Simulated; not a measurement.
# InF3: Wannier-function calculation

The run: Wannier-function calculation of InF3 (R-3c, 8 atoms in the cell). Method and program: maximally localised Wannier functions of PBE bands, plane waves, PAW, no spin polarisation.

The structure derives from an entry of the Crystallography Open Database. The geometry comes from this level: r2SCAN. It belongs to a series of runs on one base structure; here: cation s and anion p, disentangled. Figures and captions count atoms from 1; the log counts them from 0 in places.

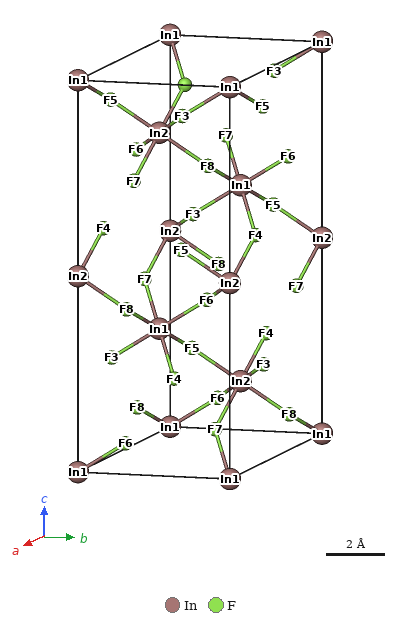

**Figure 1.** The structure as given in the input (ball-and-stick view of the cell 3 times as large as that of the calculation, set on its symmetry axes, seen at an oblique angle; atoms are numbered from 1 in the order of the input). Near neighbours in the crystal (not all of them lie inside the picture): In has 6 F at 2.08 Å; F has 2 In at 2.08 Å.

**Input file**
```yaml
crystal:
  lattice:
    - [2.6485243389, 1.52912624, 4.8669707416]
    - [-2.6485243389, 1.52912624, 4.8669707416]
    - [0.0, -3.05825248, 4.8669707416]
  atoms:
    - { symbol: In, position: [0.0, 0.0, 0.0] }
    - { symbol: In, position: [0.5, 0.5, 0.5] }
    - { symbol: F, position: [0.8829218222, 0.6170781778, 0.25] }
    - { symbol: F, position: [0.25, 0.8829218222, 0.6170781778] }
    - { symbol: F, position: [0.6170781778, 0.25, 0.8829218222] }
    - { symbol: F, position: [0.1170781778, 0.3829218222, 0.75] }
    - { symbol: F, position: [0.75, 0.1170781778, 0.3829218222] }
    - { symbol: F, position: [0.3829218222, 0.75, 0.1170781778] }
kpoints:
  mp_grid: { grid: [4, 4, 4] }
  band_path:
    path:
      - [[0.0, 0.0, 0.0], [0.5, 0.5, 0.5], [0.7675254455027, 0.2324745544973, 0.5]]
      - [[0.5, -0.2324745544973, 0.2324745544973], [0.5, -1.078931658366e-16, -1.874676454447e-18], [0.0, 0.0, 0.0], [0.3662372772486, -0.3662372772486, -1.64401346099e-18]]
      - [[0.6337627227514, -7.442834583031e-17, 0.3662372772486], [0.5, -7.442834583031e-17, 0.5], [0.0, 0.0, 0.0]]
    npoints: 10
hamiltonian:
  xc: pbe
scf:
  occupations: { method: fixed }
  n_extra_bands: 20
output:
  forces: false
  stress: false
  eigenvalues: true
  wannier:
    kmesh: [4, 4, 4]
    projections: [{ species: In, l: s, shell: 5 }, { species: F, l: p, shell: 2 }]
    minimise: true
    write_hr: true
    conv_tol: 1.0e-08
    max_iter: 3000
    disentanglement: { window: [-8.68, 17.66], frozen_window: [-5.68, 6.46] }
```

**File wannier.win**
```
! dft wannier90 interface
! projections by site (counted from 0) and shell: 0 5S, 1 5S, 2 2P, 3 2P, 4 2P, 5 2P, 6 2P, 7 2P
! states of the run's bands (counted from 1): 1-47
num_bands = 47
num_wann  = 20
num_iter  = 2000
conv_tol = 1e-8
conv_window = 5
dis_win_min = -8.68
dis_win_max = 17.66
dis_froz_min = -5.68
dis_froz_max = 6.46
dis_num_iter = 10000
guiding_centres = true
ws_search_size = 3 2 2
write_hr = true

begin unit_cell_cart
Ang
       2.6485243388833806       1.5291262400095957             4.8669707416
      -2.6485243388833806       1.5291262400095957             4.8669707416
                      0.0      -3.0582524800191906             4.8669707416
end unit_cell_cart

begin atoms_frac
In                       0.0                      0.0                      0.0
In                       0.5                      0.5                      0.5
F               0.8829218222             0.6170781778                     0.25
F                       0.25             0.8829218222             0.6170781778
F               0.6170781778                     0.25             0.8829218222
F               0.1170781778             0.3829218222                     0.75
F                       0.75             0.1170781778             0.3829218222
F               0.3829218222                     0.75             0.1170781778
end atoms_frac

mp_grid = 4 4 4
```

Command:
```bash
dft run input.yaml --threads 4 --pin off --max-ram 5529MiB --backend cpu --events-out ev --progress --plain --runs-dir out
```

**What the program printed**
```
scf.n_extra_bands = 20 over 34 filled bands (N_el = 68.0): the run solves 54 bands
Engine: dft, aarch64-unknown-linux-gnu
Pseudopotentials: kind: paw
Pseudopotential: In, paw, valence charge 13, recommended cutoff 420 eV (normal), In.paw
Pseudopotential: F, paw, valence charge 7, recommended cutoff 420 eV (normal), F.paw
Functional definition: PBE
  parameter kappa = 0.804
  parameter beta = 0.06672455060314922
  exchange = pbe_x(kappa = kappa, mu = beta*pi^2/3)
  correlation = pbe_c(beta = beta)
Crystal: 8 atoms, lattice volume = 118.265 Å³
Basis set: ecut = 420 eV, 2297 PW (Γ)
Bands: 54, of which v1, the nominal top of the filled ones, is band 34 counted from 1 (33 counted from 0)
Symmetry: 12 space group operations
Space group: R-3c (ITA 167), of the structure as read, at distance tolerance 4.9e-5 Å
k-points: 13 of 64
Non-local potential: In, projectors of the file, l = 0: 2, l = 1: 2, l = 2: 2, l = 3: 2
Non-local potential: F, projectors of the file, l = 0: 2, l = 1: 2, l = 2: 1
PAW form: soft (Blöchl's): semilocal exchange-correlation on the pseudo side does not see the compensation charge
PAW one-centre angular grid: In, 590 points (default); XC on 64 Gauss nodes
PAW one-centre angular grid: F, 110 points (default); XC on 64 Gauss nodes
Initial density: superposition of atomic densities (neutral atoms: chi_scale 0, normalization atom), corrected by the library's trained network
Initial wavefunctions: pseudopotential atomic-orbital guess
Functional: x = pbe(κ = 0.804, μ = 0.2195149727645171), c = pbe(β = 0.06672455060314922)
SCF iter   1: F=—  HF=-16049.093310 eV  |F-HF|=—  |Δ(HF+E_count)|=         —  Δρ=9.81e-4  dr2=7.32e-4  ethr=1.77e-3  ⟨swp⟩=4.9  Hψ=2392  notcnv=0  defer=234
preconditioner: auto → Resta (q_TF=auto, 2.488 Å⁻¹)  ε∞=2.6  [insulator: Δε(μ)=4.345 eV  Ē_g=22.397 eV  n_scr=26 (ndim 8)  ℏωp=28.2 eV  f_vac=0.201  ε∞_Penn≈2.6]
SCF iter   2: F=—  HF=-16049.095383 eV  |F-HF|=—  |Δ(HF+E_count)|=   2.07e-3  Δρ=5.06e-4  dr2=1.02e-4  ethr=1.08e-6  ⟨swp⟩=2.2  Hψ=1289  notcnv=0  defer=234
SCF iter   3: F=—  HF=-16049.095571 eV  |F-HF|=—  |Δ(HF+E_count)|=   1.88e-4  Δρ=2.17e-4  dr2=2.71e-5  ethr=1.50e-7  ⟨swp⟩=2.0  Hψ=731  notcnv=0  defer=233
SCF iter   4: F=—  HF=-16049.095654 eV  |F-HF|=—  |Δ(HF+E_count)|=   8.34e-5  Δρ=3.34e-5  dr2=9.37e-7  ethr=3.98e-8  ⟨swp⟩=2.7  Hψ=1017  notcnv=0  defer=209
SCF iter   5: F=—  HF=-16049.095655 eV  |F-HF|=—  |Δ(HF+E_count)|=   6.12e-7  Δρ=1.23e-5  dr2=1.16e-7  ethr=1.38e-9  ⟨swp⟩=2.2  Hψ=792  notcnv=0  defer=217
SCF iter   6: F=-16049.095655 eV  HF=-16049.095655 eV  |F-HF|=8.82e-9  |Δ(HF+E_count)|=   1.96e-7  Δρ=1.96e-6  dr2=5.18e-9  ethr=1.47e-10  ⟨swp⟩=12.2  Hψ=3847  notcnv=0
SCF 1 converged in 6 iterations: F = -16049.095655 eV  dr2 = 5.18e-9
  greatest PAW one-centre occupation: 0.992 electrons in one spin orbital (limit 2), on the In atom at site 1 (counted from 0), in its partial waves of l = 2
NSCF: frozen V_eff on 73 k-points
NSCF: frozen V_eff on 16 k-points
the Wannier pass solved 16 of the 64 points of its mesh, and has the states at the others by symmetry: states obtained by the crystal's operations at points that were solved too leave a residual of 3.72e-13 eV (read by the count's bands and the next), within 8.33e-6 eV
SCF converged after 6 iterations
Free energy (F): -16049.095655 eV
Harris-Foulkes:  -16049.095655 eV  (|F-HF|=8.82e-9)
Internal energy: -16049.095655 eV  (E = F + TS)
E sigma→0 (E₀):  -16049.095655 eV
Fermi energy:    1.320653 eV
--- Per-component energies (eV) ---
  E_band       = -401.577715
  E_kinetic    = 1729.847824
  E_local      = -6482.326120  (includes V_loc(G=0)·N_el)
  E_nonlocal   = 1187.410886
  E_hartree    = 2498.614414
  E_xc         = -902.144344
  E_vxc        = -803.763348  (∫ρ·V_xc dr)
  E_paw        = -9531.158723  (= ΣΔE_a)
  E_vpaw       = -1029.989577  (= ΣTr[D̂ρ^β])
  E_aug_tail   = 0.012474  (compensation charges beyond the density's cutoff)
  E_ewald      = -4549.352066
  E_smearing   = -0.000000  (= −TS)
  E_closure    = 0.000000  (closes the sum)
  Σ components = -16049.095655   (vs F -16049.095655, Δ=0.00e0)
--- Band table (eV; the first three rows and the last of 13) ---
  k-point 0: bands = ["-18.9949", "-18.5774", "-18.5774", "-18.4478", "-18.3832", "-18.3832", "-9.6441", "-9.6441", "-9.1580", "-9.1580", "-9.1342", "-8.9966", "-8.9952", "-8.9952", "-8.4457", "-8.4457", "-3.7827", "-1.7066", "-1.7066", "-1.4274", "-0.0089", "0.2243", "0.2243", "0.2248", "0.2766", "0.7350", "0.7350", "0.9889", "1.0792", "1.0792", "1.1843", "1.1843", "1.2661", "1.2661", "5.6552", "11.2198", "12.1762", "13.1405", "13.1405", "13.7930", "15.2488", "15.2488", "15.3904", "15.6696", "16.0627", "16.7843", "16.7843", "18.6671", "18.6671", "20.1968", "22.2164", "22.9494", "22.9494", "23.8526"]
  k-point 1: bands = ["-18.9071", "-18.5633", "-18.5573", "-18.4799", "-18.4520", "-18.4184", "-9.4918", "-9.4908", "-9.1341", "-9.1323", "-9.1115", "-9.0185", "-9.0166", "-9.0141", "-8.6545", "-8.6493", "-3.5542", "-2.1042", "-1.3166", "-1.2084", "-0.0767", "0.0947", "0.2742", "0.3993", "0.4337", "0.4620", "0.7854", "0.8664", "0.9928", "1.0144", "1.0512", "1.0601", "1.1938", "1.2494", "6.4946", "10.1138", "12.5800", "12.7588", "13.3076", "14.0526", "14.5684", "14.9898", "15.3788", "16.4421", "16.4454", "17.1015", "17.8676", "18.4302", "19.6466", "20.3867", "20.9484", "21.8480", "22.6759", "23.1230"]
  k-point 2: bands = ["-18.6965", "-18.6965", "-18.5122", "-18.5122", "-18.4875", "-18.4875", "-9.1089", "-9.1089", "-9.1004", "-9.1004", "-9.0729", "-9.0729", "-9.0618", "-9.0618", "-9.0584", "-9.0584", "-2.9105", "-2.9105", "-0.6835", "-0.6835", "-0.3289", "-0.3289", "0.1569", "0.1569", "0.5893", "0.5893", "0.8080", "0.8080", "0.8556", "0.8556", "1.0679", "1.0679", "1.1730", "1.1730", "8.2523", "8.2523", "12.6857", "12.6857", "13.6465", "13.6465", "14.4930", "14.4930", "16.3601", "16.3601", "17.4288", "17.4288", "18.3411", "18.3411", "20.3022", "20.3022", "20.9201", "20.9201", "21.8786", "21.8786"]
  k-point 12: bands = ["-18.7303", "-18.7303", "-18.4830", "-18.4830", "-18.4830", "-18.4830", "-9.1063", "-9.1063", "-9.1063", "-9.1063", "-9.0681", "-9.0681", "-9.0681", "-9.0681", "-9.0635", "-9.0635", "-2.7450", "-2.7450", "-0.5227", "-0.5227", "-0.5227", "-0.5227", "0.2504", "0.2504", "0.4133", "0.4133", "0.7313", "0.7313", "0.7313", "0.7313", "1.1587", "1.1587", "1.1587", "1.1587", "8.1109", "8.1109", "13.2861", "13.2861", "14.1010", "14.1010", "14.1010", "14.1010", "16.4876", "16.4876", "18.0312", "18.0312", "18.1631", "18.1631", "18.1631", "18.1631", "20.4123", "20.4123", "23.2135", "23.2135"]
Wannier search: line search 1 of at most 3000: gauge-dependent spread (as the search counts it) 0.2984968 Å², largest recent change 1.9e-1 Å² and fall left 1.1e-4 Å² against conv_tol 1.0e-8 Å², 0 stops escaped
```

**File wannier.spreads.toml**
```
omega_i_ang2 = 15.603230258466581
omega_d_ang2 = 0.0001523427357872993
omega_od_ang2 = 0.2933220959163399
omega_total_ang2 = 15.89670469711871
least_projectability = 0.6182251473305156
b_vectors_match_mmn = true
n_iter = 35
converged = true
rejected_fitted_steps = 1
dis_converged = true
dis_n_iter = 94
dis_n_moved = 0
dis_level_miss = 0.0008303055463391142

[[wannier]]
r = [-0.6852825457745357, -1.5291263700830573, 6.08371356919196]
spread = 0.5822599782621793

[[wannier]]
r = [1.666903438637564, 0.1710910318967992, 6.083713426546687]
spread = 0.5822600050696352

[[wannier]]
r = [0.9816209008146628, -1.3580352082554843, 8.517198796692563]
spread = 0.5822600056544047

[[wannier]]
r = [-1.6669034390244344, -0.17109103250365162, 8.517198797733663]
spread = 0.5822600066087062

[[wannier]]
r = [-0.9816208990893305, 1.3580352072362325, 6.083713425898483]
spread = 0.5822600072664059

[[wannier]]
r = [0.685282531539716, 1.5291262108244075, 8.517198829484263]
spread = 0.5822600390757344

[[wannier]]
r = [0.6770193532055835, 1.5113729938685725, 8.502945041313522]
spread = 0.7292392809172554

[[wannier]]
r = [-0.6770193570856733, -1.5468795169284872, 6.06945970818832]
spread = 0.7292393315214056

[[wannier]]
r = [-0.9703777284045118, 1.3420023418187297, 6.0979671198870555]
spread = 0.7292397330442313

[[wannier]]
r = [-1.6473969828895152, -0.1693705943749574, 8.502945104945415]
spread = 0.7292397373052495

[[wannier]]
r = [1.6473969852647925, 0.1693705922907911, 6.0979671187355065]
spread = 0.7292397413676639

[[wannier]]
r = [0.9703777289222476, -1.3420023418266125, 8.502945105329976]
spread = 0.729239742531334

[[wannier]]
r = [-1.6781466019302167, -0.1871239146175629, 8.531452490032736]
spread = 0.7292398273195317

[[wannier]]
r = [-1.001127364846228, 1.359755630273841, 6.069459733772637]
spread = 0.7292398307382228

[[wannier]]
r = [1.001127362632738, -1.3597556326971192, 8.531452489257289]
spread = 0.7292398375593763

[[wannier]]
r = [1.6781466019026747, 0.18712391305851528, 6.069459735279991]
spread = 0.7292398386437213

[[wannier]]
r = [0.6770191413607843, 1.5468795173824574, 8.531452524568985]
spread = 0.7292402486447145

[[wannier]]
r = [-0.6770191323975124, -1.5113728317067794, 6.09796700828178]
spread = 0.7292402718377105

[[wannier]]
r = [0.0000000028325821989300994, 0.0000000024232912265964716, 0.00000000021576845350852184]
spread = 1.8261335759178883

[[wannier]]
r = [0.00000000423793565515339, 0.0000000013067871702600203, 7.300456113303483]
spread = 1.8261336578331324

[[curvature_check]]
after_line_search = 18
omega_tilde_before_ang2 = 0.2941107660508045
krylov_steps = 40
lowest_ritz_value_ang2 = -0.0012578476133854575
residual_ang2 = 5.557403476660119e-17
settled = true
first_negative_step = 4
curvature_along_ang2 = -0.0012578354190867095
angle_rad = 0.8757018970665029
omega_tilde_after_ang2 = 0.2937419018301919
outcome = "escaped"

[[curvature_check]]
after_line_search = 35
omega_tilde_before_ang2 = 0.2934744386521272
krylov_steps = 47
lowest_ritz_value_ang2 = 0.0012673279231306587
residual_ang2 = 7.388777743922792e-12
settled = true
outcome = "no-negative-curvature"
```

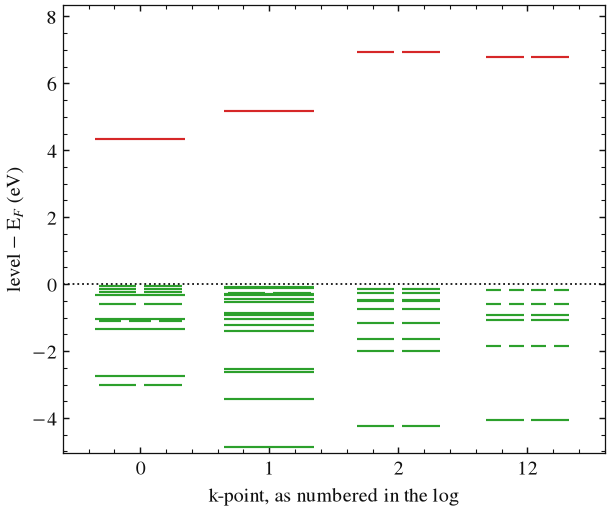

**Figure 2.** Kohn–Sham levels near the Fermi level (dotted) at the few k-points that the log prints; levels within 0.02 eV of each other stand side by side. Among these points the highest filled and lowest empty levels are 4.39 eV apart; the gap on the full mesh, 4.33 eV, has an edge at a point that isn't printed.

**Results in brief**

- outcome: converged
- space group (tolerance 0.01 Å): R-3c (167)
- electrons treated: 68
- free energy: −16049.0957 eV
- total spread of the Wannier functions: 15.897 Å²
- Fermi energy: 1.321 eV
- gap on the k-point mesh: 4.33 eV
- hardware: 4 threads of Arm Neoverse V1, 24 GiB of memory available, shared host
- wall time: 8.8 s (CPU time 31 s)
- peak memory: 0.51 GiB
